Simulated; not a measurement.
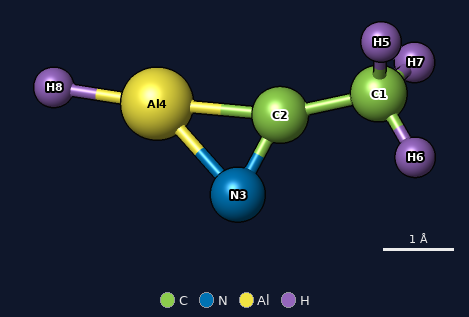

Figure 1. The input geometry (ball-and-stick view, seen at a tilt; atoms are numbered from 1 in the order of the input). Sticks mark near contacts. Bond lengths as drawn: Al–C 1.85 Å, Al–H 1.57 Å, Al–N 1.83 Å, C–C 1.48 Å, C–H 1.09 Å and C–N 1.29 Å.

Run report: C$_{2}$H$_{4}$AlN, molecular dynamics

System: C$_{2}$H$_{4}$AlN.
Method: RKS r2SCAN-d3bj/6-31G*.

The geometry comes from this level: PBE0-D4/def2-TZVP. Figures and captions count atoms from 1; the log counts them from 0 in places.

**Input file**
```yaml
crystal:
  periodic: [false, false, false]
  atoms:
    - {symbol: C, position_ang: [-0.109220, 1.286414, -0.280835]}
    - {symbol: C, position_ang: [0.092354, -0.163932, -0.040795]}
    - {symbol: N, position_ang: [0.916940, -0.966157, -0.625658]}
    - {symbol: Al, position_ang: [-0.053369, -1.877229, 0.629445]}
    - {symbol: H, position_ang: [0.080298, 1.847088, 0.638148]}
    - {symbol: H, position_ang: [0.559984, 1.636119, -1.072282]}
    - {symbol: H, position_ang: [-1.147765, 1.478833, -0.561886]}
    - {symbol: H, position_ang: [-0.247023, -3.298238, 1.258064]}
basis:
  gaussian: {orbitals: "6-31G*"}
hamiltonian: {xc: {name: r2SCAN}, dispersion: d3bj}
md: {timestep: 0.5 fs, n_steps: 20, ensemble: nvt_nose_hoover, temperature: 300, initial_velocities: maxwell_boltzmann, seed: 577}
```

Hardware: 2 threads of Arm Neoverse V2, 23 GiB of memory available, shared host.

Run as:
```bash
dft run in.yaml --threads 2 --pin off --events-out ev --progress --plain --max-ram 4352MiB
```

**Output**
```
Warning: the engine holds no damping parameters fitted to this dispersion correction and functional, so the run takes those fitted to r2scan beside the three-body term, which d3bj leaves out (hamiltonian.dispersion, under Limitations)
Functional definition: r2SCAN
  name "r2SCAN"
  cite "Furness, Kaplan, Ning, Perdew & Sun, J. Phys. Chem. Lett. 11, 8208 (2020) doi:10.1021/acs.jpclett.0c02405"
  cite "Furness, Kaplan, Ning, Perdew & Sun, J. Phys. Chem. Lett. 11, 9248 (2020) doi:10.1021/acs.jpclett.0c03077"
  parent r2scan
  parameter k0 = 0.174
  parameter k1 = 0.065
  parameter a1 = 4.9479
  exchange = r2scan_x(k0 = k0, k1 = k1, a1 = a1)
  correlation = r2scan_c
886 factors; their error is unknown
mean field evaluation 1: about -10210.7164 eV, gradient 6.3e1 eV
mean field evaluation 2: about -10127.1756 eV, gradient 1.6e2 eV
mean field evaluation 4: about -10219.6846 eV, gradient 2.3e1 eV
mean field evaluation 8: about -10220.9058 eV, gradient 9.9e-2 eV
mean field evaluation 16: about -10220.8617 eV, gradient 8.1e-6 eV
mean field -10220.86170641 eV, -375.6097397617 hartree, gradient 8.1e-6 eV, S^2 0.000000; 0 other end points of the search recorded, 0 dependent functions left out
the calculation of the forces begins
reference -10220.86171921 eV, -375.6097402321 hartree; 18, 18 occupied and 54, 54 virtual orbitals, 886 factors
md step     0: t =     0.00 fs  T =   300.0 K  F+E_penalty+E_count = -10220.89944108 eV  E_kin = 0.232668 eV  conserved = -10220.66677308 eV  (28 SCF iters)
these checks for a lower state are left out or cut short: starts, cluster_reference, orbital_swaps, neighbouring_geometries, increment
886 factors; their error is unknown
mean field -10220.85057599 eV, -375.6093307261 hartree, gradient 2.3e-5 eV, S^2 0.000000; 0 other end points of the search recorded, 0 dependent functions left out
[... from here on the field's lines of each further geometry are left out, up to the last ...]
md step     1: t =     0.50 fs  T =   285.9 K  F+E_penalty+E_count = -10220.88830537 eV  E_kin = 0.221723 eV  conserved = -10220.66658195 eV  (32 SCF iters)
md step     2: t =     1.00 fs  T =   252.2 K  F+E_penalty+E_count = -10220.86162456 eV  E_kin = 0.195604 eV  conserved = -10220.66602115 eV  (32 SCF iters)
md step     3: t =     1.50 fs  T =   210.1 K  F+E_penalty+E_count = -10220.82819793 eV  E_kin = 0.162912 eV  conserved = -10220.66528844 eV  (32 SCF iters)
md step     4: t =     2.00 fs  T =   173.6 K  F+E_penalty+E_count = -10220.79932426 eV  E_kin = 0.134622 eV  conserved = -10220.66470859 eV  (32 SCF iters)
md step     5: t =     2.50 fs  T =   153.9 K  F+E_penalty+E_count = -10220.78390183 eV  E_kin = 0.119364 eV  conserved = -10220.66455020 eV  (32 SCF iters)
md step     6: t =     3.00 fs  T =   154.2 K  F+E_penalty+E_count = -10220.78442577 eV  E_kin = 0.119603 eV  conserved = -10220.66484400 eV  (32 SCF iters)
md step     7: t =     3.50 fs  T =   169.1 K  F+E_penalty+E_count = -10220.79647774 eV  E_kin = 0.131132 eV  conserved = -10220.66537805 eV  (32 SCF iters)
md step     8: t =     4.00 fs  T =   188.2 K  F+E_penalty+E_count = -10220.81179460 eV  E_kin = 0.145971 eV  conserved = -10220.66587203 eV  (32 SCF iters)
md step     9: t =     4.50 fs  T =   201.7 K  F+E_penalty+E_count = -10220.82247512 eV  E_kin = 0.156394 eV  conserved = -10220.66615025 eV  (32 SCF iters)
md step    10: t =     5.00 fs  T =   203.3 K  F+E_penalty+E_count = -10220.82378708 eV  E_kin = 0.157698 eV  conserved = -10220.66618195 eV  (32 SCF iters)
md step    11: t =     5.50 fs  T =   192.1 K  F+E_penalty+E_count = -10220.81484790 eV  E_kin = 0.148946 eV  conserved = -10220.66602050 eV  (32 SCF iters)
md step    12: t =     6.00 fs  T =   170.7 K  F+E_penalty+E_count = -10220.79795254 eV  E_kin = 0.132363 eV  conserved = -10220.66573501 eV  (32 SCF iters)
md step    13: t =     6.50 fs  T =   144.8 K  F+E_penalty+E_count = -10220.77752437 eV  E_kin = 0.112310 eV  conserved = -10220.66538547 eV  (32 SCF iters)
md step    14: t =     7.00 fs  T =   121.5 K  F+E_penalty+E_count = -10220.75910484 eV  E_kin = 0.094265 eV  conserved = -10220.66503453 eV  (32 SCF iters)
md step    15: t =     7.50 fs  T =   107.9 K  F+E_penalty+E_count = -10220.74826463 eV  E_kin = 0.083718 eV  conserved = -10220.66476499 eV  (33 SCF iters)
md step    16: t =     8.00 fs  T =   109.4 K  F+E_penalty+E_count = -10220.74923947 eV  E_kin = 0.084811 eV  conserved = -10220.66467114 eV  (32 SCF iters)
md step    17: t =     8.50 fs  T =   127.5 K  F+E_penalty+E_count = -10220.76345826 eV  E_kin = 0.098912 eV  conserved = -10220.66481925 eV  (50 SCF iters)
md step    18: t =     9.00 fs  T =   159.5 K  F+E_penalty+E_count = -10220.78855940 eV  E_kin = 0.123669 eV  conserved = -10220.66520335 eV  (32 SCF iters)
md step    19: t =     9.50 fs  T =   197.5 K  F+E_penalty+E_count = -10220.81853742 eV  E_kin = 0.153172 eV  conserved = -10220.66573095 eV  (32 SCF iters)
the calculation of the forces begins
reference -10220.80762693 eV, -375.6077523773 hartree; 18, 18 occupied and 54, 54 virtual orbitals, 886 factors
886 factors; their error is unknown
mean field evaluation 192: about -10220.8537 eV, gradient 1.4e-1 eV
mean field -10220.80761416 eV, -375.6077519080 hartree, gradient 3.2e-5 eV, S^2 0.000000; 1 other end points of the search recorded, 0 dependent functions left out
the calculation of the forces begins
reference -10220.80762693 eV, -375.6077523773 hartree; 18, 18 occupied and 54, 54 virtual orbitals, 886 factors
md step    20: t =    10.00 fs  T =   231.3 K  F+E_penalty+E_count = -10220.84522358 eV  E_kin = 0.179408 eV  conserved = -10220.66624669 eV  (30 SCF iters)
```

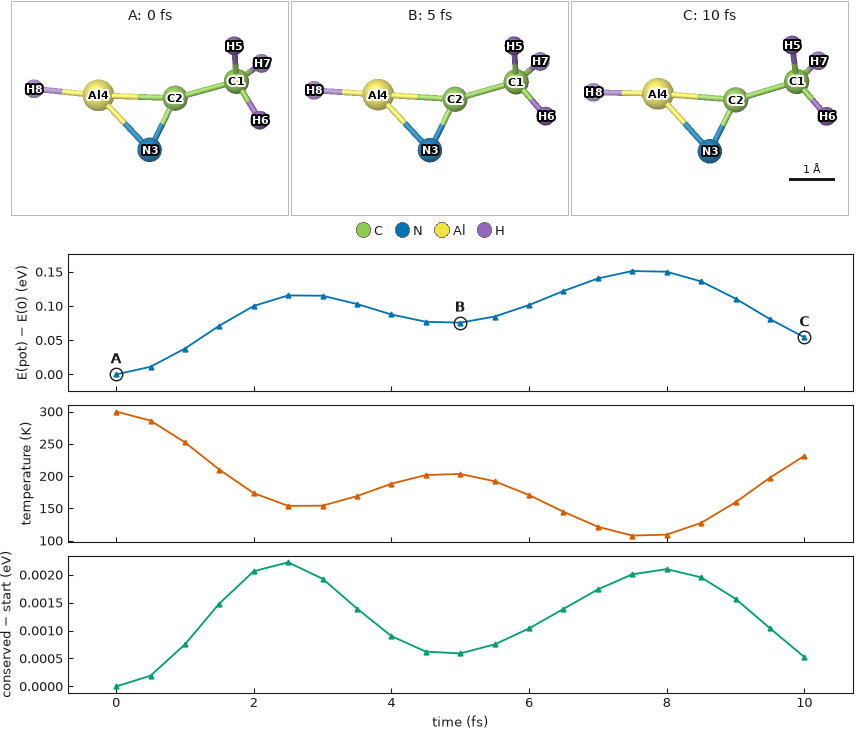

Figure 2. Frames of the molecular dynamics (ball-and-stick, seen at a tilt) above the curves, on which the letters mark them. The trajectory kept here has 21 frames over 10 fs. The temperature starts at 300 K, ranges from 108 to 300 K and averages 161 K over the second half. The potential energy ends 0.054 eV above its first value. The conserved quantity stays within 0.0022 eV. After an unweighted best fit of the last frame on the first, the root-mean-square displacement is 0.07 Å, and H6 has moved furthest (0.14 Å).

```
Total energy: -10220.84523635 eV, -375.6091344983 hartree
Atom 0 at    -0.113452     1.287795    -0.279941 Å, force     0.252833     0.640004     0.246599 eV/Å
Atom 1 at     0.110835    -0.164796    -0.073539 Å, force     0.526298    -0.097092    -0.324391 eV/Å
Atom 2 at     0.947107    -0.960874    -0.652367 Å, force    -0.257079    -0.416381     0.361012 eV/Å
Atom 3 at    -0.071228    -1.880282     0.655889 Å, force     0.117795     0.179850    -0.345963 eV/Å
Atom 4 at     0.059110     1.797687     0.676223 Å, force     0.094671     0.070287     0.046889 eV/Å
Atom 5 at     0.490593     1.805541    -1.065980 Å, force    -0.192470    -0.743268     0.342970 eV/Å
Atom 6 at    -1.165265     1.435458    -0.470342 Å, force    -0.632431     0.199877    -0.275328 eV/Å
Atom 7 at    -0.249872    -3.372749     1.164967 Å, force     0.090384     0.166724    -0.051787 eV/Å
Dipole moment:    -0.289696     0.046541     0.315998 e Å
```

**Trajectory as extended XYZ (Å, eV, eV/Å), 12 of the 21 frames kept, from step=0 to step=20**
```
8
Properties=species:S:1:pos:R:3:forces:R:3 step=0 time_fs=0.0 energy=-10220.89944 temperature=300.0
C    -0.1092    1.2864   -0.2808   -0.0195   0.0940  -0.0083
C     0.0924   -0.1639   -0.0408   -0.2552   0.2660   0.1758
N     0.9169   -0.9662   -0.6257    0.5743  -0.1598  -0.5305
Al   -0.0534   -1.8772    0.6294   -0.3053  -0.2546   0.3856
H     0.0803    1.8471    0.6381    0.0171   0.0874   0.1135
H     0.5600    1.6361   -1.0723    0.0889   0.0540  -0.1068
H    -1.1478    1.4788   -0.5619   -0.1340   0.0421  -0.0348
H    -0.2470   -3.2982    1.2581    0.0338  -0.1291   0.0055
8
Properties=species:S:1:pos:R:3:forces:R:3 step=2 time_fs=1.0 energy=-10220.86162 temperature=252.2
C    -0.1050    1.2844   -0.2833   -1.5213  -0.0145   0.8268
C     0.0955   -0.1672   -0.0448   -0.3908   0.5831   0.2514
N     0.9174   -0.9629   -0.6266    0.7712  -0.4711  -0.6361
Al   -0.0549   -1.8774    0.6319   -0.2773  -0.1817   0.3160
H     0.0814    1.8470    0.6364   -0.0412   0.0181   0.1568
H     0.5307    1.6622   -1.0421    0.8662   0.3234  -1.0832
H    -1.1704    1.4773   -0.5564    0.5563  -0.0870   0.1458
H    -0.2495   -3.3002    1.2481    0.0370  -0.1702   0.0226
8
Properties=species:S:1:pos:R:3:forces:R:3 step=4 time_fs=2.0 energy=-10220.79932 temperature=173.6
C    -0.1020    1.2825   -0.2850   -2.4898  -0.0660   1.4209
C     0.0983   -0.1699   -0.0486   -0.4843   0.8565   0.2952
N     0.9184   -0.9601   -0.6279    0.9228  -0.7480  -0.7052
Al   -0.0565   -1.8777    0.6344   -0.2438  -0.1201   0.2452
H     0.0822    1.8472    0.6361   -0.0945  -0.0633   0.1708
H     0.5096    1.6914   -1.0221    1.3427   0.4989  -1.7069
H    -1.1878    1.4749   -0.5495    1.0060  -0.1669   0.2477
H    -0.2517   -3.3038    1.2383    0.0409  -0.1911   0.0323
8
Properties=species:S:1:pos:R:3:forces:R:3 step=5 time_fs=2.5 energy=-10220.78390 temperature=153.9
C    -0.1012    1.2814   -0.2855   -2.6433   0.0144   1.4840
C     0.0996   -0.1710   -0.0504   -0.5096   0.9644   0.3034
N     0.9191   -0.9588   -0.6288    0.9743  -0.8653  -0.7211
Al   -0.0573   -1.8778    0.6358   -0.2251  -0.0948   0.2097
H     0.0822    1.8470    0.6366   -0.1142  -0.1029   0.1690
H     0.5036    1.7077   -1.0179    1.3574   0.4621  -1.7450
H    -1.1931    1.4732   -0.5452    1.1172  -0.1853   0.2659
H    -0.2526   -3.3063    1.2335    0.0432  -0.1925   0.0340
8
Properties=species:S:1:pos:R:3:forces:R:3 step=7 time_fs=3.5 energy=-10220.79648 temperature=169.1
C    -0.1012    1.2795   -0.2856   -2.2973   0.4342   1.1306
C     0.1018   -0.1727   -0.0539   -0.5096   1.1041   0.2911
N     0.9211   -0.9567   -0.6309    1.0174  -1.0440  -0.7087
Al   -0.0591   -1.8781    0.6384   -0.1842  -0.0556   0.1386
H     0.0815    1.8460    0.6388   -0.1326  -0.1699   0.1512
H     0.5010    1.7432   -1.0217    0.9537   0.0868  -1.2732
H    -1.1956    1.4684   -0.5348    1.1038  -0.1789   0.2394
H    -0.2542   -3.3126    1.2242    0.0487  -0.1768   0.0312
8
Properties=species:S:1:pos:R:3:forces:R:3 step=9 time_fs=4.5 energy=-10220.82248 temperature=201.7
C    -0.1030    1.2778   -0.2848   -1.3906   1.0051   0.4886
C     0.1036   -0.1735   -0.0571   -0.4391   1.1335   0.2396
N     0.9238   -0.9554   -0.6334    0.9736  -1.1372  -0.6344
Al   -0.0609   -1.8785    0.6412   -0.1393  -0.0288   0.0668
H     0.0795    1.8433    0.6424   -0.1207  -0.2108   0.1197
H     0.5075    1.7795   -1.0375    0.2788  -0.5077  -0.4359
H    -1.1878    1.4619   -0.5221    0.7820  -0.1160   0.1347
H    -0.2552   -3.3207    1.2151    0.0553  -0.1381   0.0211
8
Properties=species:S:1:pos:R:3:forces:R:3 step=11 time_fs=5.5 energy=-10220.81485 temperature=192.1
C    -0.1060    1.2770   -0.2836   -0.2995   1.4363  -0.0287
C     0.1051   -0.1734   -0.0601   -0.3046   1.0571   0.1526
N     0.9271   -0.9548   -0.6364    0.8457  -1.1418  -0.5029
Al   -0.0627   -1.8788    0.6439   -0.0914  -0.0082  -0.0065
H     0.0764    1.8386    0.6471   -0.0841  -0.2192   0.0848
H     0.5166    1.8110   -1.0575   -0.3155  -1.0391   0.3275
H    -1.1727    1.4543   -0.5081    0.1868  -0.0032  -0.0329
H    -0.2558   -3.3300    1.2063    0.0626  -0.0819   0.0061
8
Properties=species:S:1:pos:R:3:forces:R:3 step=13 time_fs=6.5 energy=-10220.77752 temperature=144.8
C    -0.1091    1.2773   -0.2824    0.7250   1.6014  -0.2821
C     0.1063   -0.1724   -0.0630   -0.1237   0.8891   0.0408
N     0.9310   -0.9551   -0.6398    0.6482  -1.0653  -0.3277
Al   -0.0646   -1.8792    0.6467   -0.0421   0.0137  -0.0817
H     0.0725    1.8319    0.6526   -0.0342  -0.1937   0.0591
H     0.5229    1.8326   -1.0746   -0.6868  -1.3642   0.8278
H    -1.1558    1.4467   -0.4945   -0.5564   0.1351  -0.2252
H    -0.2557   -3.3401    1.1975    0.0699  -0.0162  -0.0110
8
Properties=species:S:1:pos:R:3:forces:R:3 step=15 time_fs=7.5 energy=-10220.74827 temperature=107.9
C    -0.1117    1.2789   -0.2815    1.4189   1.5311  -0.3253
C     0.1074   -0.1707   -0.0659    0.0795   0.6491  -0.0803
N     0.9354   -0.9560   -0.6434    0.4032  -0.9232  -0.1274
Al   -0.0665   -1.8795    0.6494    0.0070   0.0441  -0.1584
H     0.0682    1.8233    0.6588    0.0163  -0.1380   0.0491
H     0.5228    1.8413   -1.0839   -0.8270  -1.4629   1.0458
H    -1.1442    1.4404   -0.4830   -1.1749   0.2499  -0.3761
H    -0.2550   -3.3503    1.1886    0.0769   0.0500  -0.0274
8
Properties=species:S:1:pos:R:3:forces:R:3 step=16 time_fs=8.0 energy=-10220.74924 temperature=109.4
C    -0.1126    1.2802   -0.2811    1.5446   1.4304  -0.2934
C     0.1080   -0.1697   -0.0673    0.1815   0.5094  -0.1392
N     0.9377   -0.9567   -0.6452    0.2707  -0.8339  -0.0240
Al   -0.0675   -1.8797    0.6507    0.0309   0.0641  -0.1969
H     0.0662    1.8184    0.6620    0.0385  -0.1013   0.0494
H     0.5198    1.8405   -1.0848   -0.8147  -1.4305   1.0525
H    -1.1423    1.4381   -0.4786   -1.3317   0.2810  -0.4139
H    -0.2544   -3.3553    1.1841    0.0802   0.0806  -0.0346
8
Properties=species:S:1:pos:R:3:forces:R:3 step=18 time_fs=9.0 energy=-10220.78856 temperature=159.5
C    -0.1135    1.2835   -0.2805    1.2339   1.1188  -0.1263
C     0.1093   -0.1673   -0.0703    0.3713   0.2083  -0.2447
N     0.9424   -0.9586   -0.6488    0.0010  -0.6321   0.1777
Al   -0.0694   -1.8800    0.6534    0.0765   0.1151  -0.2731
H     0.0623    1.8081    0.6689    0.0733  -0.0173   0.0532
H     0.5081    1.8287   -1.0794   -0.6222  -1.2004   0.8532
H    -1.1481    1.4355   -0.4726   -1.2196   0.2753  -0.3943
H    -0.2525   -3.3647    1.1747    0.0859   0.1322  -0.0457
8
Properties=species:S:1:pos:R:3:forces:R:3 step=20 time_fs=10.0 energy=-10220.84522 temperature=231.3
C    -0.1135    1.2878   -0.2799    0.2528   0.6400   0.2466
C     0.1108   -0.1648   -0.0735    0.5263  -0.0971  -0.3244
N     0.9471   -0.9609   -0.6524   -0.2571  -0.4164   0.3610
Al   -0.0712   -1.8803    0.6559    0.1178   0.1799  -0.3460
H     0.0591    1.7977    0.6762    0.0947   0.0703   0.0469
H     0.4906    1.8055   -1.0660   -0.1925  -0.7433   0.3430
H    -1.1653    1.4355   -0.4703   -0.6324   0.1999  -0.2753
H    -0.2499   -3.3727    1.1650    0.0904   0.1667  -0.0518
```

**Key numbers**

```tsv
quantity	value
outcome	finished
mean temperature over the second half	161 K
trajectory	20 steps, 10 fs
ensemble	nvt_nose_hoover
temperature in the input	300 K
time step	0.5 fs
potential energy (last step)	−10220.8452 eV
mean-field energy (last step)	−10220.8076 eV
dispersion energy (last step)	−0.0376 eV
SCF solution under orbital rotations (last step)	stable
largest force (length of the vector) (last step)	0.841 eV/Å
dipole moment (last step)	2.07 D
wall time	38 s (CPU time 73 s)
peak memory	0.36 GiB
```

The program warns: the dispersion correction has no parameters fitted for this combination and takes those fitted for r2SCAN with other terms. So short a trajectory is not equilibrated. The temperature stays far from the 300 K of the thermostat over the second half: the run isn't equilibrated.
